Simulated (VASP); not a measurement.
# Interstitial C in a supercell of Zn (Zinc), part 2 of 3

Aim: the formation energy and local structure of interstitial C in Zn (Zinc). The start is a cell from a database of measured crystal structures.

VASP 6.6.1, plane waves and PAW; the level of theory is named at each step.

So far. Step 2 (The host at zero pressure): An edge changed by 10 % against the database cell. In a metal the coarse mesh may share the blame. Step 3 (Relax the host again, on a new basis): The run ended after 2 ionic steps, 0.000 eV below its first step, once forces and stress met EDIFFG = -0.02.

The database entry behind the starting cell differs from later determinations by our own check (about 0.3 % long), so it need not match the best structure at ambient conditions.

## 4. The supercell without the defect

Level of this step: PBEsol; plane waves and PAW (Zn) (VASP).

System of this step: Zn (Zinc). It takes space group P6_3/mmc (No. 194, hexagonal). The conventional cell has a = 2.683 Å, b = 2.683 Å, c = 4.466 Å, α = 90.00°, β = 90.00°, γ = 120.00°. Nearest to Zn lie 12 Zn at 2.68 to 2.72 Å.

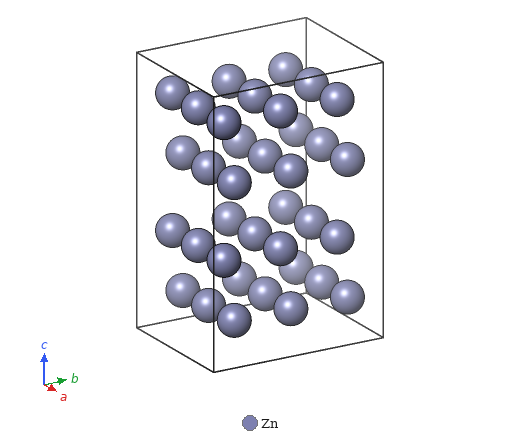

The cell of this step (zinc blue).

The same cell, mesh and cutoff without the defect give the energy to subtract and, in a gapped host, the band edges to count from, so that most errors cancel.

File INCAR:

```
SYSTEM = Zn
PREC = Normal
ENCUT = 400
EDIFF = 1E-05
NELM = 120
ISMEAR = 1
SIGMA = 0.2
LREAL = Auto
ALGO = Fast
GGA = PS
LORBIT = 11
LWAVE = .FALSE.
LCHARG = .FALSE.
KPAR = 4
```

File POSCAR:

```
Zn
1.0
    8.0491017816      0.0000000000      0.0000000000
   -4.0245508908      6.9707266203      0.0000000000
    0.0000000000      0.0000000000      8.9313288168
Zn
36
Direct
    0.2222222222      0.1111111111      0.3750000000
    0.2222222222      0.1111111111      0.8750000000
    0.2222222222      0.4444444444      0.3750000000
    0.2222222222      0.4444444444      0.8750000000
    0.2222222222      0.7777777778      0.3750000000
    0.2222222222      0.7777777778      0.8750000000
    0.5555555556      0.1111111111      0.3750000000
    0.5555555556      0.1111111111      0.8750000000
    0.5555555556      0.4444444444      0.3750000000
    0.5555555556      0.4444444444      0.8750000000
    0.5555555556      0.7777777778      0.3750000000
    0.5555555556      0.7777777778      0.8750000000
    0.8888888889      0.1111111111      0.3750000000
    0.8888888889      0.1111111111      0.8750000000
    0.8888888889      0.4444444444      0.3750000000
    0.8888888889      0.4444444444      0.8750000000
    0.8888888889      0.7777777778      0.3750000000
    0.8888888889      0.7777777778      0.8750000000
    0.1111111111      0.2222222222      0.1250000000
    0.1111111111      0.2222222222      0.6250000000
    0.1111111111      0.5555555556      0.1250000000
    0.1111111111      0.5555555556      0.6250000000
    0.1111111111      0.8888888889      0.1250000000
    0.1111111111      0.8888888889      0.6250000000
    0.4444444444      0.2222222222      0.1250000000
    0.4444444444      0.2222222222      0.6250000000
    0.4444444444      0.5555555556      0.1250000000
    0.4444444444      0.5555555556      0.6250000000
    0.4444444444      0.8888888889      0.1250000000
    0.4444444444      0.8888888889      0.6250000000
    0.7777777778      0.2222222222      0.1250000000
    0.7777777778      0.2222222222      0.6250000000
    0.7777777778      0.5555555556      0.1250000000
    0.7777777778      0.5555555556      0.6250000000
    0.7777777778      0.8888888889      0.1250000000
    0.7777777778      0.8888888889      0.6250000000
```

File KPOINTS:

```
Automatic mesh
0
Gamma
5 5 4
0 0 0
```

PAW data sets: Zn (PBE family, release 64).

On the command line:

```console
> mpirun -np 4 vasp_std
```

The log of the run:

```text
[banner, memory and clock lines left out]
running    4 mpi-ranks, on    1 nodes
 distrk:  each k-point on    1 cores,    4 groups
 distr:  one band on    1 cores,    1 groups

 POSCAR found type information on POSCAR Zn
 POSCAR found :  1 types and      36 ions
 [... a notice as in an earlier step ...]

 LDA part: xc-table for (Slater+PW92), standard interpolation
 POSCAR, INCAR and KPOINTS ok, starting setup
 FFT: planning ... GRIDC
 FFT: planning ... GRID_SOFT
 FFT: planning ... GRID
 WAVECAR not read
 entering main loop
       N       E                     dE             d eps       ncg     rms          rms(c)
DAV:   1     0.377162830063E+04    0.37716E+04   -0.15770E+05  7770   0.231E+03
DAV:   2     0.466900777924E+03   -0.33047E+04   -0.32135E+04  7770   0.559E+02
DAV:   3    -0.347121565896E+02   -0.50161E+03   -0.47976E+03  7823   0.191E+02
DAV:   4    -0.625590496647E+02   -0.27847E+02   -0.27328E+02  8318   0.531E+01
DAV:   5    -0.628138243930E+02   -0.25477E+00   -0.25322E+00  8171   0.487E+00    0.211E+01
RMM:   6    -0.570693297013E+02    0.57445E+01   -0.30713E+01  8212   0.199E+01    0.155E+01
RMM:   7    -0.567911637410E+02    0.27817E+00   -0.98435E-01  8683   0.439E+00    0.797E+00
RMM:   8    -0.566360903445E+02    0.15507E+00   -0.15573E-01  8566   0.811E-01    0.681E-01
RMM:   9    -0.566346544299E+02    0.14359E-02   -0.43161E-02  8794   0.909E-01    0.444E-01
RMM:  10    -0.566340348365E+02    0.61959E-03   -0.62511E-03  8639   0.241E-01    0.535E-02
RMM:  11    -0.566340614173E+02   -0.26581E-04   -0.41977E-04  8785   0.727E-02    0.163E-02
RMM:  12    -0.566340664477E+02   -0.50304E-05   -0.49129E-05  6556   0.189E-02
   1 F= -.56634066E+02 E0= -.56634714E+02  d E =0.194333E-02
```

Run time: 2.3 min. Hardware: 4 MPI ranks of Intel Xeon 6975P-C (Granite Rapids), shared host; peak memory 3.3 GiB; 9.1 min of CPU time.

Parts of OUTCAR (step 4):

```text
  LATTYP: Found a hexagonal cell.
 ALAT       =     8.0491017816
 C/A-ratio  =     1.1096056503

 Found     15 irreducible k-points:

   k-points           NKPTS =     15   k-points in BZ     NKDIM =     15   number of bands    NBANDS=    259

   dimension x,y,z NGX =    40 NGY =   40 NGZ =   48
   dimension x,y,z NGXF=    80 NGYF=   80 NGZF=   96

   ENCUT  =  400.0 eV  29.40 Ry    5.42 a.u.  13.13 13.13 14.56*2*pi/ulx,y,z

   NELECT =     432.0000    total number of electrons

 E-fermi :   3.6999

 k-point     1 :       0.0000    0.0000    0.0000
  band No.  band energies     occupation
    ...
    205       2.8571      2.00000
    206       2.8572      2.00000
    207       2.8572      2.00000
    208       3.0321      2.00002
    209       3.0321      2.00002
    210       3.9704     -0.06673
    211       3.9704     -0.06673
    212       3.9704     -0.06673
    213       3.9704     -0.06673
    214       4.1215     -0.01111
    ...

 k-point     2 :       0.2000   -0.0000    0.0000
  band No.  band energies     occupation
    ...
    212       3.0251      2.00002
    213       3.3343      2.02673
    214       3.5248      2.01388
    215       3.6799      1.16856
    216       3.6799      1.16854
    217       3.8018      0.24951
    218       3.8018      0.24943
    219       4.3765     -0.00002
    220       4.3765     -0.00002
    221       4.9246     -0.00000
    ...

  Total        1.1763449      1.1763449     -1.7658587     -0.0000000     -0.0000000     -0.0000000
  in kB        3.7610031      3.7610031     -5.6457934     -0.0000000     -0.0000000     -0.0000000
  external PRESSURE =       0.6254043 kB  Pullay stress =       0.0000000 kB

  energy-cutoff  :      400.00
  volume of cell :      501.12
      direct lattice vectors                 reciprocal lattice vectors
     8.049101782  0.000000000  0.000000000     0.124237465  0.071728534  0.000000000
    -4.024550891  6.970726620  0.000000000     0.000000000  0.143457068  0.000000000
     0.000000000  0.000000000  8.931328817     0.000000000  0.000000000  0.111965422

 POSITION                                       TOTAL-FORCE (eV/Angst)
 -----------------------------------------------------------------------------------
      1.34152      0.77453      3.34925         0.000000      0.000000     -0.000000
      1.34152      0.77453      7.81491         0.000000      0.000000      0.000000
      0.00000      3.09810      3.34925         0.000000     -0.000000      0.000000
      0.00000      3.09810      7.81491         0.000000     -0.000000     -0.000000
     -1.34152      5.42168      3.34925         0.000000      0.000000      0.000000
     -1.34152      5.42168      7.81491         0.000000      0.000000     -0.000000
      4.02455      0.77453      3.34925        -0.000000     -0.000000     -0.000000
      4.02455      0.77453      7.81491        -0.000000     -0.000000      0.000000
      2.68303      3.09810      3.34925         0.000000      0.000000      0.000000
      2.68303      3.09810      7.81491         0.000000     -0.000000     -0.000000
      1.34152      5.42168      3.34925         0.000000      0.000000      0.000000
      1.34152      5.42168      7.81491         0.000000      0.000000      0.000000
      6.70758      0.77453      3.34925         0.000000      0.000000      0.000000
      6.70758      0.77453      7.81491         0.000000     -0.000000      0.000000
      5.36607      3.09810      3.34925         0.000000      0.000000     -0.000000
      5.36607      3.09810      7.81491         0.000000      0.000000      0.000000
      4.02455      5.42168      3.34925         0.000000      0.000000      0.000000
      4.02455      5.42168      7.81491         0.000000      0.000000     -0.000000
      0.00000      1.54905      1.11642         0.000000      0.000000      0.000000
      0.00000      1.54905      5.58208        -0.000000      0.000000     -0.000000
     -1.34152      3.87263      1.11642        -0.000000      0.000000     -0.000000
     -1.34152      3.87263      5.58208        -0.000000     -0.000000      0.000000
     -2.68303      6.19620      1.11642        -0.000000     -0.000000      0.000000
     -2.68303      6.19620      5.58208        -0.000000     -0.000000      0.000000
      2.68303      1.54905      1.11642        -0.000000     -0.000000     -0.000000
      2.68303      1.54905      5.58208        -0.000000      0.000000     -0.000000
      1.34152      3.87263      1.11642        -0.000000     -0.000000      0.000000
      1.34152      3.87263      5.58208        -0.000000     -0.000000      0.000000
     -0.00000      6.19620      1.11642        -0.000000     -0.000000     -0.000000
     -0.00000      6.19620      5.58208        -0.000000     -0.000000      0.000000
      5.36607      1.54905      1.11642        -0.000000     -0.000000     -0.000000
      5.36607      1.54905      5.58208        -0.000000      0.000000     -0.000000
      4.02455      3.87263      1.11642        -0.000000     -0.000000     -0.000000
      4.02455      3.87263      5.58208        -0.000000     -0.000000      0.000000
      2.68303      6.19620      1.11642        -0.000000     -0.000000     -0.000000
      2.68303      6.19620      5.58208        -0.000000     -0.000000     -0.000000
 -----------------------------------------------------------------------------------
    total drift:                               -0.000000     -0.000000      0.000000

  FREE ENERGIE OF THE ION-ELECTRON SYSTEM (eV)
  ---------------------------------------------------
  free  energy   TOTEN  =       -56.6340664477 eV

  energy  without entropy=      -56.6360097777  energy(sigma->0) =      -56.63471422

 total charge
# of ion       s       p       d       tot
------------------------------------------
    1        0.592   0.507   9.726  10.824
    2        0.592   0.507   9.726  10.824
    3        0.592   0.507   9.726  10.824
    4        0.592   0.507   9.726  10.824
    5        0.592   0.507   9.726  10.824
    6        0.592   0.507   9.726  10.824
    7        0.592   0.507   9.726  10.824
    8        0.592   0.507   9.726  10.824
    9        0.592   0.507   9.726  10.824
   10        0.592   0.507   9.726  10.824
   11        0.592   0.507   9.726  10.824
   12        0.592   0.507   9.726  10.824
   13        0.592   0.507   9.726  10.824
   14        0.592   0.507   9.726  10.824
   15        0.592   0.507   9.726  10.824
   16        0.592   0.507   9.726  10.824
   17        0.592   0.507   9.726  10.824
   18        0.592   0.507   9.726  10.824
   19        0.592   0.507   9.726  10.824
   20        0.592   0.507   9.726  10.824
   21        0.592   0.507   9.726  10.824
   22        0.592   0.507   9.726  10.824
   23        0.592   0.507   9.726  10.824
   24        0.592   0.507   9.726  10.824
   25        0.592   0.507   9.726  10.824
   26        0.592   0.507   9.726  10.824
   27        0.592   0.507   9.726  10.824
   28        0.592   0.507   9.726  10.824
   29        0.592   0.507   9.726  10.824
   30        0.592   0.507   9.726  10.824
   31        0.592   0.507   9.726  10.824
   32        0.592   0.507   9.726  10.824
   33        0.592   0.507   9.726  10.824
   34        0.592   0.507   9.726  10.824
   35        0.592   0.507   9.726  10.824
   36        0.592   0.507   9.726  10.824
--------------------------------------------------
tot         21.295  18.244 350.122 389.660

[... 2 parts as in an earlier step ...]

[... 7 further parts left out ...]
```

This step gave:

* electronic cycles: 12
* electrons: 432
* free energy (TOTEN): -56.6341 eV
* energy at zero smearing: -56.6347 eV
* Fermi energy: 3.700 eV

The host is treated as a metal, as its relaxation found a gap under 0.3 eV or none, and only the neutral defect is run.

## 5. Reference C

This step: PBEsol; plane waves and PAW (C) (VASP 6.6.1).

System of this step: C. It takes space group Fd-3m (No. 227, cubic). Conventional cell: a = 3.570 Å, b = 3.570 Å, c = 3.570 Å, α = 90.00°, β = 90.00°, γ = 90.00°. Nearest to C lie 4 C at 1.55 Å.

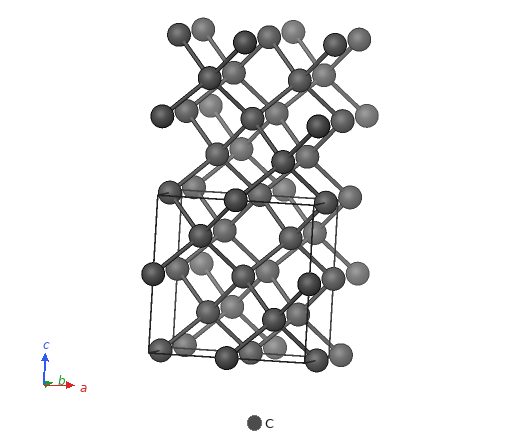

The cell of this step (carbon dark grey). 1×2×2 conventional cells are drawn. Some periodic images of atoms are drawn too.

The reference for C is its crystal, relaxed at the cutoff of the large cell.

File INCAR:

```
SYSTEM = C
PREC = Normal
ENCUT = 400
EDIFF = 1E-05
NELM = 120
ISMEAR = 0
SIGMA = 0.1
LREAL = Auto
ALGO = Fast
GGA = PS
NBANDS = 10
LORBIT = 11
LWAVE = .FALSE.
LCHARG = .FALSE.
KPAR = 4
IBRION = 2
NSW = 25
ISIF = 3
EDIFFG = -0.02
POTIM = 0.4
```

File POSCAR:

```
C
1.0
    0.0000000000      1.7850000000      1.7850000000
    1.7850000000      0.0000000000      1.7850000000
    1.7850000000      1.7850000000      0.0000000000
C
2
Direct
    0.0000000000      0.0000000000      0.0000000000
    0.2500000000      0.2500000000      0.2500000000
```

File KPOINTS:

```
Automatic mesh
0
Gamma
13 13 13
0 0 0
```

Potentials, in the order of the species: C (PBE family, release 64).

On the command line:

```console
> mpirun -np 4 vasp_std
```

The log of the run:

```text
[banner, memory and clock lines left out]
running    4 mpi-ranks, on    1 nodes
 distrk:  each k-point on    1 cores,    4 groups
 distr:  one band on    1 cores,    1 groups

 POSCAR found type information on POSCAR C
 POSCAR found :  1 types and       2 ions
|                                                                             |
|               ----> ADVICE to this user running VASP <----                  |
|                                                                             |
|     You have a (more or less) 'small supercell' and for smaller cells       |
|     it is recommended to use the reciprocal-space projection scheme!        |
|     The real-space optimization is not efficient for small cells and it     |
|     is also less accurate ...                                               |
|     Therefore, set LREAL=.FALSE. in the INCAR file.                         |
|                                                                             |

 [... a notice as in an earlier step ...]

 LDA part: xc-table for (Slater+PW92), standard interpolation
 POSCAR, INCAR and KPOINTS ok, starting setup
 FFT: planning ... GRIDC
 FFT: planning ... GRID_SOFT
 FFT: planning ... GRID
 WAVECAR not read
 entering main loop
       N       E                     dE             d eps       ncg     rms          rms(c)
DAV:   1    -0.443189789702E+01   -0.44319E+01   -0.41853E+03  1754   0.636E+02
DAV:   2    -0.196317558377E+02   -0.15200E+02   -0.14511E+02  2296   0.107E+02
DAV:   3    -0.199059194078E+02   -0.27416E+00   -0.27373E+00  1984   0.113E+01
DAV:   4    -0.199063794862E+02   -0.46008E-03   -0.46006E-03  1818   0.543E-01
DAV:   5    -0.199063799242E+02   -0.43803E-06   -0.43800E-06  1912   0.162E-02    0.562E+00
RMM:   6    -0.194256565575E+02    0.48072E+00   -0.17913E-01  1680   0.309E+00    0.332E+00
RMM:   7    -0.192567879253E+02    0.16887E+00   -0.25611E-01  1680   0.388E+00    0.685E-01
RMM:   8    -0.192575596370E+02   -0.77171E-03   -0.77494E-03  1680   0.902E-01    0.602E-02
RMM:   9    -0.192576196239E+02   -0.59987E-04   -0.60963E-04  1674   0.234E-01    0.245E-02
RMM:  10    -0.192576291606E+02   -0.95367E-05   -0.63049E-05  1651   0.654E-02
   1 F= -.19257629E+02 E0= -.19257629E+02  d E =-.192576E+02
 curvature:   0.00 expect dE= 0.000E+00 dE for cont linesearch  0.000E+00
 trial: gam= 0.00000 g(F)=  0.148E-44 g(S)=  0.258E-01 ort = 0.000E+00 (trialstep = 0.100E+01)
 search vector abs. value=  0.258E-01
 bond charge predicted
       N       E                     dE             d eps       ncg     rms          rms(c)
DAV:   1    -0.192651555931E+02   -0.75360E-02   -0.40444E-01  1862   0.552E+00    0.588E-01
RMM:   2    -0.192603214299E+02    0.48342E-02   -0.40645E-03  1680   0.564E-01    0.324E-01
RMM:   3    -0.192583616648E+02    0.19598E-02   -0.24195E-03  1680   0.386E-01    0.334E-02
RMM:   4    -0.192583660542E+02   -0.43894E-05   -0.97465E-05  1669   0.105E-01
   2 F= -.19258366E+02 E0= -.19258366E+02  d E =-.736894E-03
 trial-energy change:   -0.000737  1 .order   -0.000151   -0.025811    0.025509
 step:   0.5200(harm=  0.5029)  dis= 0.00000  next Energy=   -19.264423 (dE=-0.679E-02)
 bond charge predicted
       N       E                     dE             d eps       ncg     rms          rms(c)
DAV:   1    -0.192659892313E+02   -0.76276E-02   -0.91460E-02  1790   0.260E+00    0.280E-01
RMM:   2    -0.192649071294E+02    0.10821E-02   -0.89370E-04  1680   0.262E-01    0.155E-01
RMM:   3    -0.192644698939E+02    0.43724E-03   -0.54436E-04  1680   0.182E-01    0.137E-02
RMM:   4    -0.192644702260E+02   -0.33216E-06   -0.22079E-05  1508   0.499E-02
   3 F= -.19264470E+02 E0= -.19264470E+02  d E =-.684107E-02
 curvature:  -0.25 expect dE=-0.827E-07 dE for cont linesearch -0.827E-07
 trial: gam=-0.00356 g(F)=  0.189E-44 g(S)=  0.329E-06 ort = 0.922E-04 (trialstep = 0.904E+00)
 search vector abs. value=  0.104E-09
 reached required accuracy - stopping structural energy minimisation
```

Run time: 1.6 s. Hardware: 4 MPI ranks; peak memory 0.38 GiB.

Parts of OUTCAR (step 5):

```text
   k-points           NKPTS =     84   k-points in BZ     NKDIM =     84   number of bands    NBANDS=     10

   ENCUT  =  400.0 eV  29.40 Ry    5.42 a.u.   4.12  4.12  4.12*2*pi/ulx,y,z

   NELECT =       8.0000    total number of electrons

 E-fermi :  10.4670

 k-point     1 :       0.0000    0.0000    0.0000
  band No.  band energies     occupation
      1     -11.7974      2.00000
      2       9.9826      2.00000
      3       9.9837      2.00000
      4       9.9837      2.00000
      5      15.5671      0.00000
      6      15.5689      0.00000
      7      15.5689      0.00000
      8      23.7255      0.00000
      9      29.1484      0.00000
    ...

  Total       -0.0023845     -0.0023845     -0.0023845     -0.0000000      0.0000000     -0.0000000
  in kB       -0.3427099     -0.3427099     -0.3427099     -0.0000000      0.0000000     -0.0000000
  external PRESSURE =      -0.3427099 kB  Pullay stress =       0.0000000 kB

 POSITION                                       TOTAL-FORCE (eV/Angst)
 -----------------------------------------------------------------------------------
      0.00000      0.00000      0.00000        -0.000000     -0.000000     -0.000000
      0.88652      0.88652      0.88652         0.000000      0.000000      0.000000
 -----------------------------------------------------------------------------------
    total drift:                               -0.000000     -0.000000      0.000000

  FREE ENERGIE OF THE ION-ELECTRON SYSTEM (eV)
  ---------------------------------------------------
  free  energy   TOTEN  =       -19.2644702260 eV

  energy  without entropy=      -19.2644702260  energy(sigma->0) =      -19.26447023

[... 1 part as in an earlier step ...]

[... 15 further parts left out ...]
```

The gap is read on the k-mesh alone, so it is an upper bound where the band edges lie off the mesh. The run keeps the 48 symmetry operations of its start, so it cannot find a distortion of lower symmetry.

Step by step:

| step | energy less that of the first step (eV) | largest force (eV/Å) | pressure (GPa) | volume (Å³) |
| --- | --- | --- | --- | --- |
| 1 | 0.0000 | 0.0000 | -9.41 | 11.37 |
| 2 | -0.0007 | 0.0000 | 9.66 | 10.94 |
| 3 | -0.0068 | 0.0000 | -0.03 | 11.15 |

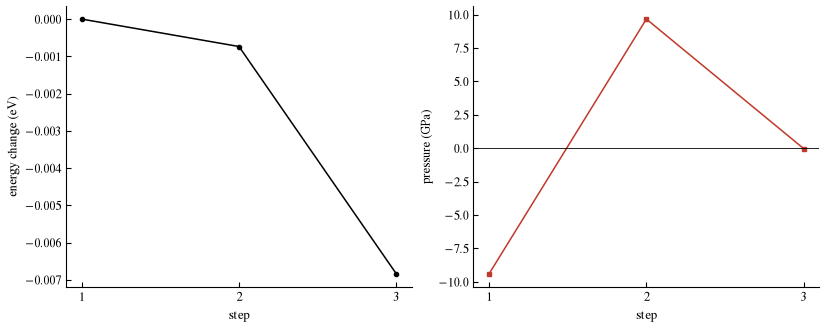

Energy and pressure along the relaxation.

| conventional cell, symmetrised | before | after | change |
| --- | --- | --- | --- |
| a (Å) | 3.570 | 3.546 | -0.7 % |
| b (Å) | 3.570 | 3.546 | -0.7 % |
| c (Å) | 3.570 | 3.546 | -0.7 % |
| volume (Å³/atom) | 5.69 | 5.57 | -2.0 % |

Final coordinates:

```cif
data_structure
_symmetry_space_group_name_H-M 'P 1'
_symmetry_Int_Tables_number 1
_cell_length_a 2.5075
_cell_length_b 2.5075
_cell_length_c 2.5075
_cell_angle_alpha 60.000
_cell_angle_beta 60.000
_cell_angle_gamma 60.000
_cell_volume 11.15
loop_
_atom_site_label
_atom_site_type_symbol
_atom_site_fract_x
_atom_site_fract_y
_atom_site_fract_z
_atom_site_occupancy
C1 C 0.00000 0.00000 0.00000 1
C2 C 0.25000 0.25000 0.25000 1
```

Numbers from this step:

| Item | Value |
| --- | --- |
| electronic cycles | 18 |
| electrons | 8 |
| free energy (TOTEN) | -19.26 eV |
| Fermi energy | 10.47 eV |
| metallic | no |
| gap on the k-mesh | 4.030 eV |
| least direct gap on the k-mesh | 5.583 eV |

The run ended after 3 ionic steps, 0.007 eV below its first step, once forces and stress met EDIFFG = -0.02.

Energy at zero smearing: -19.26447 eV.

[end of part 2 of 3]

[Lines on the potential files, build, host, timing and source positions are cut from VASP's logs without a mark.]

[Logs are printed without paths, hosts, clocks, repeated set-up lines and the standing remarks that a program may print on its own settings, such as how far it seeks lower states.]

[Hosts, paths, dates, database ids (printed as entryN), source tags and the programs' standing remarks are cut or masked in the printed files.]

[Runs that stopped without an error message from VASP are left out.]

[In band tables of VASP the shares of atoms and orbitals are scaled to a sum of 1 inside the atoms' spheres.]
